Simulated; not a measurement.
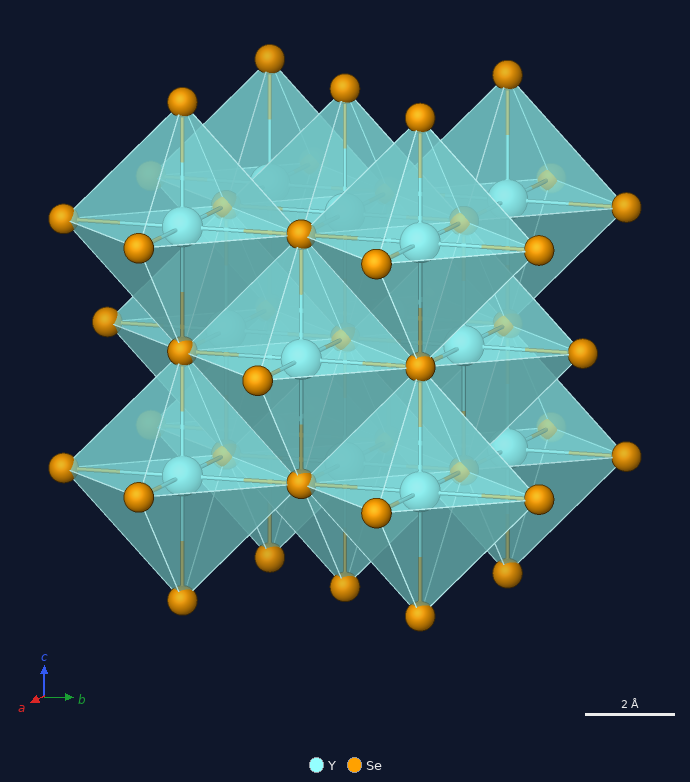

**Figure 1.** The structure as given in the input (polyhedral view of the cell of the calculation, seen slightly off an axis; polyhedra are completed across the faces of the cell).

Geometry relaxation, with input and output: YSe

System: YSe (8 atoms in the cell).
Method: DFT PBEsol, scalar-relativistic, plane waves, PAW, no spin polarisation.

The structure derives from an entry of the Crystallography Open Database. It belongs to a series of runs on one base structure; here: 4 of 4 Te sites taken by Se, cell and atoms relaxed.

What the program printed:
```
Engine: dft, aarch64-unknown-linux-gnu
Pseudopotentials: kind: paw
Pseudopotential: Y, paw, valence charge 11, recommended cutoff 420 eV (normal), Y.paw
Pseudopotential: Se, paw, valence charge 16, recommended cutoff 420 eV (normal), Se.paw
Functional definition: PBEsol
  exchange = pbesol_x
  correlation = pbesol_c
Crystal: 8 atoms, lattice volume = 184.332 Å³
Basis set: ecut = 420 eV, 3695 PW (Γ), exchange–correlation on 80×80×80 points (8 copies of the dense FFT grid, shifted against one another)
Bands: 65, of which v1, the nominal top of the filled ones, is band 54 counted from 1 (53 counted from 0)
Symmetry: 192 space group operations
Space group: Fm-3m (ITA 225), of the structure as read, at distance tolerance 5.7e-5 Å
k-points: 20 of 216
Non-local potential: Y, projectors of the file, l = 0: 3, l = 1: 2, l = 2: 2, l = 3: 1
Non-local potential: Se, projectors of the file, l = 0: 2, l = 1: 2, l = 2: 3, l = 3: 1
PAW form: soft (Blöchl's): semilocal exchange-correlation on the pseudo side does not see the compensation charge
PAW frozen core: Y, regenerated for the run's functional, and the local potential with it (the file was generated under x = pbe(κ = 0.804, μ = 0.2195149727645171), c = pbe(β = 0.06672455060314922))
PAW frozen core: Se, regenerated for the run's functional, and the local potential with it (the file was generated under x = pbe(κ = 0.804, μ = 0.2195149727645171), c = pbe(β = 0.06672455060314922))
PAW one-centre angular grid: Y, 590 points (default); XC on 64 Gauss nodes
PAW one-centre angular grid: Se, 590 points (default); XC on 64 Gauss nodes
Initial density: superposition of atomic densities (neutral atoms: chi_scale 0, normalization atom), corrected by the library's trained network
Initial wavefunctions: pseudopotential atomic-orbital guess
Functional: x = pbesol(κ = 0.804, μ = 0.12345679012345678), c = pbesol(β = 0.046)
SCF iter   1: F=—  HF=-36892.005845 eV  |F-HF|=—  |Δ(HF+E_count)|=         —  Δρ=2.31e-3  dr2=1.05e-2  ethr=1.77e-3  ⟨swp⟩=5.8  Hψ=4660  notcnv=0  defer=1
preconditioner: auto → Kerker (q_TF=auto, 2.496 Å⁻¹)  [metal: Δε(μ)=0.063 eV  Ē_g=8.282 eV  σ=0.100 eV  W_gap=0.33  n_scr=56 (ndim 8)  ℏωp=16.4 eV  f_vac=0.000  D(μ)=3.69/eV (n_scr^D=18)]
SCF iter   2: F=—  HF=-36892.002070 eV  |F-HF|=—  |Δ(HF+E_count)|=   3.78e-3  Δρ=1.38e-3  dr2=3.39e-3  ethr=9.69e-6  ⟨swp⟩=2.0  Hψ=2558  notcnv=0  defer=1
SCF iter   3: F=—  HF=-36892.001509 eV  |F-HF|=—  |Δ(HF+E_count)|=   5.61e-4  Δρ=5.31e-4  dr2=6.49e-4  ethr=3.14e-6  ⟨swp⟩=1.8  Hψ=1392  notcnv=0  defer=1
SCF iter   4: F=—  HF=-36892.001385 eV  |F-HF|=—  |Δ(HF+E_count)|=   1.23e-4  Δρ=1.19e-4  dr2=1.87e-5  ethr=6.01e-7  ⟨swp⟩=2.0  Hψ=1568  notcnv=0  defer=1
SCF iter   5: F=—  HF=-36892.001256 eV  |F-HF|=—  |Δ(HF+E_count)|=   1.30e-4  Δρ=2.10e-5  dr2=8.37e-7  ethr=1.73e-8  ⟨swp⟩=2.0  Hψ=1465  notcnv=0  defer=1
SCF iter   6: F=-36892.001256 eV  HF=-36892.001256 eV  |F-HF|=6.89e-8  |Δ(HF+E_count)|=   1.95e-7  Δρ=4.53e-6  dr2=4.16e-8  ethr=9.26e-11  ⟨swp⟩=8.4  Hψ=5224  notcnv=0
SCF 1 converged in 6 iterations: F = -36892.001256 eV  dr2 = 4.16e-8
  greatest PAW one-centre occupation: 1.000 electrons in one spin orbital (limit 2), on the Se atom at site 7 (counted from 0), in its partial waves of l = 2
relax step   1: F+E_penalty+E_count = -36892.00125603 eV  Δ(F+E_penalty+E_count) = +0.000e0 eV  max|allowed force component| = 8.798e-29 eV/Å  Δτ_max = 0.0000 Å  P = -0.011 GPa  Ω = 184.332 Å³  (6 SCF iters, dr2 threshold 1.00e-7 eV, accepted)
Initial density: handed on by an earlier stage of this run
Initial wavefunctions: pseudopotential atomic-orbital guess (no wavefunctions were taken with the density)
iter 1 solved again at ethr=4.48e-9 eV; its pass at ethr=3.10e-3 eV (dr2=4.84e-6 eV) is discarded
SCF iter   1: F=—  HF=-36892.001392 eV  |F-HF|=—  |Δ(HF+E_count)|=         —  Δρ=4.73e-6  dr2=4.75e-8  ethr=4.48e-9  ⟨swp⟩=4.0  Hψ=8816  notcnv=0
preconditioner: auto → Kerker (q_TF=auto, 2.496 Å⁻¹)  [metal: Δε(μ)=0.064 eV  Ē_g=8.295 eV  σ=0.100 eV  W_gap=0.34  n_scr=56 (ndim 8)  ℏωp=16.4 eV  f_vac=0.000  D(μ)=3.69/eV (n_scr^D=18)]
SCF iter   2: F=—  HF=-36892.001256 eV  |F-HF|=—  |Δ(HF+E_count)|=   1.36e-4  Δρ=3.02e-6  dr2=1.76e-8  ethr=4.40e-11  ⟨swp⟩=2.1  Hψ=2392  notcnv=0
SCF iter   3: F=—  HF=-36892.001256 eV  |F-HF|=—  |Δ(HF+E_count)|=  4.87e-10  Δρ=1.85e-6  dr2=7.62e-9  ethr=1.63e-11  ⟨swp⟩=1.0  Hψ=1300  notcnv=0
SCF iter   4: F=-36892.001256 eV  HF=-36892.001256 eV  |F-HF|=7.28e-12  |Δ(HF+E_count)|=  2.69e-10  Δρ=3.21e-7  dr2=1.42e-10  ethr=1.00e-12  ⟨swp⟩=3.4  Hψ=4367  notcnv=0
SCF 2 converged in 4 iterations: F = -36892.001256 eV  dr2 = 1.42e-10
relax step   2: F+E_penalty+E_count = -36892.00125607 eV  Δ(F+E_penalty+E_count) = -3.818e-8 eV  max|allowed force component| = 3.635e-29 eV/Å  Δτ_max = 0.0000 Å  P = -0.011 GPa  Ω = 184.332 Å³  stress off target by 1.11e-2 GPa  SCF on the basis re-selected at this cell (its energy is not comparable with the rows above)  (4 SCF iters)
```

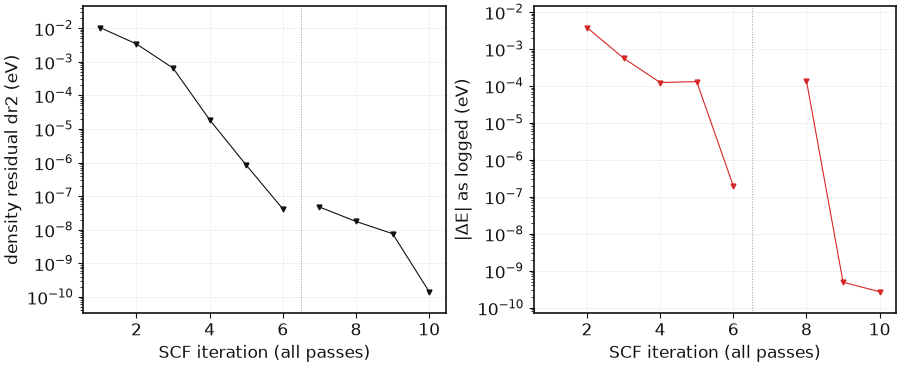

**Figure 2.** Convergence of the self-consistent field: density residual dr2 and size of the energy change against the SCF iteration. The dotted lines part the SCF passes of the relaxation: geometry steps, rejected trials and re-solves on a re-selected basis. The passes take 6 and 4 iterations.

```
basis re-selected at this cell: Δ(F+E_penalty+E_count) = -3.818e-8 eV, ΔP = +0.000 GPa vs the last step (what re-selecting the basis moved, of the pressure what is left beyond the Pulay correction that the steps carried, after the strain that the cell walked since its last selection, with what the two solves' SCF thresholds leave and, on support functions, any second-order correction that the steps lacked; it is no measure of the basis error at this ecutwfc). This SCF's stress stands 1.11e-2 GPa from its target on what of the cell is left free (relax.cell.stress_tol is 1.50e-1 GPa) and its largest allowed force component is 3.63e-29 eV/Å (relax.f_tol is 1.50e-2 eV/Å): within both
SCF converged after 4 iterations
Free energy (F): -36892.001256 eV
Harris-Foulkes:  -36892.001256 eV  (|F-HF|=7.28e-12)
Internal energy: -36891.982790 eV  (E = F + TS)
E sigma→0 (E₀):  -36891.992023 eV
Entropy (-TS):   -0.018466 eV (-2.308 meV/atom)
Fermi energy:    12.944983 eV
--- Per-component energies (eV) ---
  E_band       = -1708.090553
  E_kinetic    = 1713.002010
  E_local      = -11448.991622  (includes V_loc(G=0)·N_el)
  E_nonlocal   = -2167.026032
  E_hartree    = 5370.092643
  E_xc         = -1111.435707
  E_vxc        = -1200.337582  (∫ρ·V_xc dr)
  E_paw        = -18564.367760  (= ΣΔE_a)
  E_vpaw       = 655.079094  (= ΣTr[D̂ρ^β])
  E_aug_tail   = -0.002228  (compensation charges beyond the density's cutoff)
  E_ewald      = -10687.882988
  E_core_change = 4.628893  (= ΣΔE_core)
  E_smearing   = -0.018466  (= −TS)
  E_closure    = -0.000000  (closes the sum)
  Σ components = -36892.001256   (vs F -36892.001256, Δ=0.00e0)
--- Forces (eV/Å), atoms counted from 1 ---
  atom   1  Y      0.00000000     0.00000000    -0.00000000
  atom   2  Y      0.00000000     0.00000000    -0.00000000
  atom   3  Y      0.00000000     0.00000000    -0.00000000
  atom   4  Y      0.00000000     0.00000000    -0.00000000
  atom   5  Se    -0.00000000     0.00000000     0.00000000
  atom   6  Se    -0.00000000    -0.00000000    -0.00000000
  atom   7  Se     0.00000000     0.00000000     0.00000000
  atom   8  Se    -0.00000000     0.00000000     0.00000000
  max |Σ_I F_I| component: 2.69e-28 eV/Å
--- Stress (GPa, compression-positive) ---
       -0.011085       0.000000       0.000000
        0.000000      -0.011085       0.000000
       -0.000000      -0.000000      -0.011085
  P = ⅓ Tr σ = -0.0111 GPa (-0.111 kbar)
--- Band table (eV; the first three rows and the last of 20) ---
  k-point 0: bands = ["-36.0423", "-36.0423", "-36.0423", "-36.0415", "-36.0415", "-36.0413", "-36.0413", "-36.0413", "-36.0293", "-36.0293", "-36.0293", "-36.0292", "-36.0292", "-36.0292", "-36.0288", "-36.0288", "-36.0288", "-36.0288", "-36.0288", "-36.0288", "-30.4536", "-30.4278", "-30.4278", "-30.4278", "-10.6785", "-10.6785", "-10.6785", "-10.5425", "-10.5425", "-10.5425", "-10.5425", "-10.5425", "-10.5425", "-10.4526", "-10.4526", "-10.4526", "-2.2217", "-1.6024", "-1.6024", "-1.6024", "7.5329", "7.5329", "7.5329", "9.1452", "9.1452", "9.1452", "9.1452", "9.1452", "9.1452", "10.0264", "10.0264", "10.0264", "10.7769", "10.7769", "10.7769", "12.7703", "12.7703", "12.7703", "13.5802", "13.5802", "13.8308", "14.7188", "14.7188", "14.7188", "15.5892"]
  k-point 1: bands = ["-36.0423", "-36.0423", "-36.0422", "-36.0415", "-36.0415", "-36.0413", "-36.0413", "-36.0413", "-36.0293", "-36.0293", "-36.0293", "-36.0292", "-36.0292", "-36.0292", "-36.0289", "-36.0289", "-36.0289", "-36.0289", "-36.0288", "-36.0288", "-30.4520", "-30.4296", "-30.4278", "-30.4278", "-10.6694", "-10.6694", "-10.6691", "-10.5516", "-10.5516", "-10.5478", "-10.5478", "-10.5364", "-10.5364", "-10.4741", "-10.4586", "-10.4586", "-2.1332", "-1.5886", "-1.5483", "-1.5483", "7.3810", "7.5685", "7.5685", "8.7476", "8.7476", "8.8040", "8.8040", "9.1523", "9.1523", "9.2416", "9.8597", "9.8597", "10.8718", "11.3454", "11.3454", "12.5680", "13.1532", "13.1532", "13.6440", "13.8148", "14.6260", "14.8435", "14.9822", "14.9822", "15.6166"]
  k-point 2: bands = ["-36.0422", "-36.0422", "-36.0420", "-36.0416", "-36.0414", "-36.0414", "-36.0414", "-36.0413", "-36.0293", "-36.0293", "-36.0292", "-36.0292", "-36.0291", "-36.0291", "-36.0290", "-36.0290", "-36.0289", "-36.0289", "-36.0288", "-36.0288", "-30.4474", "-30.4344", "-30.4280", "-30.4280", "-10.6446", "-10.6446", "-10.6397", "-10.5765", "-10.5765", "-10.5583", "-10.5583", "-10.5277", "-10.5199", "-10.5199", "-10.4749", "-10.4749", "-1.9186", "-1.5939", "-1.4367", "-1.4367", "7.1839", "7.6883", "7.6883", "8.0912", "8.0918", "8.0918", "8.3014", "8.3014", "9.1955", "9.1955", "9.5567", "9.5567", "11.1485", "12.0975", "12.4999", "12.4999", "13.8255", "14.0593", "14.0593", "14.1277", "14.3880", "15.1384", "15.1384", "15.1826", "15.2409"]
  k-point 19: bands = ["-36.0415", "-36.0415", "-36.0415", "-36.0415", "-36.0415", "-36.0415", "-36.0415", "-36.0415", "-36.0291", "-36.0291", "-36.0291", "-36.0291", "-36.0290", "-36.0290", "-36.0290", "-36.0290", "-36.0290", "-36.0290", "-36.0290", "-36.0290", "-30.4351", "-30.4351", "-30.4351", "-30.4351", "-10.7736", "-10.7736", "-10.7736", "-10.7736", "-10.4711", "-10.4711", "-10.4711", "-10.4711", "-10.4711", "-10.4711", "-10.4711", "-10.4711", "-1.0872", "-1.0872", "-1.0872", "-1.0872", "6.0658", "6.0658", "6.0658", "6.0658", "8.0914", "8.0914", "8.0914", "8.0914", "8.0914", "8.0914", "8.0914", "8.0914", "14.7305", "14.7305", "14.7305", "14.7305", "15.3625", "15.3625", "15.3625", "15.3625", "15.3625", "15.3625", "15.3625", "15.3625", "15.4524"]
--- Relaxed structure (1 steps of the walk, 1 accepted, 1 SCFs on fresh bases) ---
  F+E_penalty+E_count = -36892.00125607 eV   max|allowed force component| = 3.635e-29 eV/Å   (the final SCF, on the basis selected at the relaxed cell)
  cell:  # Å, volume = 184.3320 Å³
    - [5.6911529684, 0.0, 0.0]
    - [0.0, -5.6911529684, 0.0]
    - [0.0, 0.0, -5.6911529684]
  atoms:
    - { symbol: Y, position: [0.49999999999999994, 0.0, 0.49999999999999994] }
    - { symbol: Y, position: [0.0, 0.49999999999999994, 0.49999999999999994] }
    - { symbol: Y, position: [0.0, 0.0, 0.0] }
    - { symbol: Y, position: [0.49999999999999994, 0.49999999999999994, 0.9999999999999999] }
    - { symbol: Se, position: [0.49999999999999994, 0.0, 0.0] }
    - { symbol: Se, position: [0.0, 0.49999999999999994, 0.0] }
    - { symbol: Se, position: [0.0, 0.0, 0.49999999999999994] }
    - { symbol: Se, position: [0.49999999999999994, 0.49999999999999994, 0.49999999999999994] }
```

Trajectory as extended XYZ (Å, eV, eV/Å), 2 frames, from step=1 to step=2:
```
8
Lattice="5.6912 0.0000 0.0000 0.0000 -5.6912 0.0000 0.0000 0.0000 -5.6912" Properties=species:S:1:pos:R:3:forces:R:3 step=1 energy=-36892.00126 pressure_GPa=-0.01
Y     2.8456    0.0000   -2.8456    0.0000   0.0000   0.0000
Y     0.0000   -2.8456   -2.8456    0.0000   0.0000   0.0000
Y     0.0000    0.0000    0.0000    0.0000   0.0000   0.0000
Y     2.8456   -2.8456   -5.6912    0.0000   0.0000   0.0000
Se    2.8456    0.0000    0.0000    0.0000   0.0000   0.0000
Se    0.0000   -2.8456    0.0000    0.0000   0.0000   0.0000
Se    0.0000    0.0000   -2.8456    0.0000   0.0000   0.0000
Se    2.8456   -2.8456   -2.8456    0.0000   0.0000   0.0000
8
Lattice="5.6912 0.0000 0.0000 0.0000 -5.6912 0.0000 0.0000 0.0000 -5.6912" Properties=species:S:1:pos:R:3:forces:R:3 step=2 energy=-36892.00126 pressure_GPa=-0.01
Y     2.8456    0.0000   -2.8456    0.0000   0.0000   0.0000
Y     0.0000   -2.8456   -2.8456    0.0000   0.0000   0.0000
Y     0.0000    0.0000    0.0000    0.0000   0.0000   0.0000
Y     2.8456   -2.8456   -5.6912    0.0000   0.0000   0.0000
Se    2.8456    0.0000    0.0000    0.0000   0.0000   0.0000
Se    0.0000   -2.8456    0.0000    0.0000   0.0000   0.0000
Se    0.0000    0.0000   -2.8456    0.0000   0.0000   0.0000
Se    2.8456   -2.8456   -2.8456    0.0000   0.0000   0.0000
```

The run was set up as follows.

Input:
```yaml
crystal:
  lattice:
    - [5.6911529684, 0.0, 0.0]
    - [0.0, -5.6911529684, 0.0]
    - [0.0, 0.0, -5.6911529684]
  atoms:
    - { symbol: "Y", position: [0.5, 0.0, 0.5] }
    - { symbol: "Y", position: [0.0, 0.5, 0.5] }
    - { symbol: "Y", position: [0.0, 0.0, 0.0] }
    - { symbol: "Y", position: [0.5, 0.5, 1.0] }
    - { symbol: Se, position: [0.5, 0.0, 0.0] }
    - { symbol: Se, position: [0.0, 0.5, 0.0] }
    - { symbol: Se, position: [0.0, 0.0, 0.5] }
    - { symbol: Se, position: [0.5, 0.5, 0.5] }
basis:
  ecutwfc: 420
kpoints:
  mp_grid: { grid: [6, 6, 6] }
hamiltonian:
  xc: pbesol
scf:
  occupations: { method: gaussian, width: 0.1 }
output:
  forces: true
  stress: true
  eigenvalues: true
relax:
  adjacent_minimum: "off"
  f_tol: 0.015
  max_steps: 60
  cell: { stress_tol: 0.15 }
```

Launched with:
```bash
dft run input.yaml --threads 1 --pin off --max-ram 2560MiB --backend cpu --events-out ev --progress --plain --runs-dir out
```

Summary:

```json
{"quantity": "outcome", "value": "converged"}
{"quantity": "space group (tolerance 0.01 Å)", "value": "Fm-3m (225)"}
{"quantity": "electrons treated", "value": "108"}
{"quantity": "free energy", "value": "−36892.0013 eV"}
{"quantity": "Fermi energy", "value": "12.945 eV"}
{"quantity": "gap on the k-point mesh", "value": "none (metallic)"}
{"quantity": "pressure", "value": "−0.01 GPa"}
{"quantity": "final volume", "value": "184.33 Å³"}
{"quantity": "largest force (length of the vector) at the end", "value": "under 0.001 eV/Å"}
{"quantity": "final cell", "value": "a = 5.691 Å, b = 5.691 Å, c = 5.691 Å, α = 90.00°, β = 90.00°, γ = 90.00°"}
{"quantity": "hardware", "value": "1 thread of Arm Neoverse V2, 24 GiB of memory available, shared host"}
{"quantity": "wall time", "value": "28 s"}
{"quantity": "peak memory", "value": "0.52 GiB"}
```
